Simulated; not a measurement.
# CS2: single-point calculation

System: CS2.
Method: RKS B3LYP-D4/def2-TZVPPD.

The geometry comes from this level: PBE0-D4/def2-TZVP.

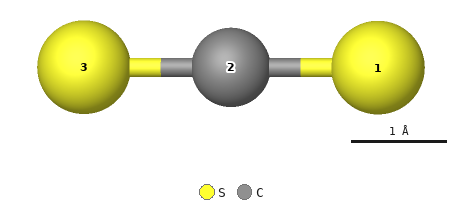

Fig. 1: The structure as given in the input (ball-and-stick view, seen on its broad side; atoms are numbered from 1 in the order of the input).

### Input file
```yaml
crystal:
  periodic: [false, false, false]
  atoms:
    - {symbol: S, position_ang: [-1.187147, -0.824350, 2.342875]}
    - {symbol: C, position_ang: [0.060221, 0.014907, 1.972725]}
    - {symbol: S, position_ang: [1.307588, 0.854163, 1.602571]}
basis:
  gaussian: {orbitals: "def2-TZVPPD.json"}
hamiltonian: {xc: {name: B3LYP}, dispersion: d4}
```

Run on 4 threads of Arm Neoverse V2, 23 GiB of memory available, shared host.

Command:
```bash
dft run in.yaml --threads 4 --pin off --events-out ev --progress --plain --max-ram 9574MiB
```

### The program's output
```
Functional definition: B3LYP
  name "B3LYP"
  cite "Stephens, Devlin, Chabalowski & Frisch, J. Phys. Chem. 98, 11623 (1994) doi:10.1021/j100096a001"
  cite "Becke, Phys. Rev. A 38, 3098 (1988) doi:10.1103/PhysRevA.38.3098"
  cite "Lee, Yang & Parr, Phys. Rev. B 37, 785 (1988) doi:10.1103/PhysRevB.37.785"
  cite "Vosko, Wilk & Nusair, Can. J. Phys. 58, 1200 (1980) doi:10.1139/p80-159"
  parameter a0 = 0.2
  parameter ax = 0.72
  parameter ac = 0.81
  exchange = (1 - a0 - ax)*slater_x + ax*b88_x + a0*exact_x
  correlation = (1 - ac)*vwn_rpa_c + ac*lyp_c
862 factors; their error is unknown
mean field evaluation 1: about -22706.3446 eV, gradient 3.8e1 eV
mean field evaluation 2: about -22695.4875 eV, gradient 7.3e1 eV
mean field evaluation 4: about -22709.6728 eV, gradient 1.8e0 eV
mean field evaluation 8: about -22709.7244 eV, gradient 1.2e-2 eV
mean field -22709.72438592 eV, -834.5669779786 hartree, gradient 8.4e-6 eV, S^2 0.000000; 0 other end points of the search recorded, 0 dependent functions left out
reference -22709.72463519 eV, -834.5669871390 hartree; 19, 19 occupied and 120, 120 virtual orbitals, 862 factors
Total energy: -22709.85315831 eV, -834.5717102765 hartree
```

### Summary

- outcome: converged
- total energy: −22709.8532 eV
- mean-field energy: −22709.7246 eV
- dispersion energy: −0.1285 eV
- SCF solution under orbital rotations: stable
- wall time: 0.9 s (CPU time 3.1 s)
- peak memory: 0.48 GiB
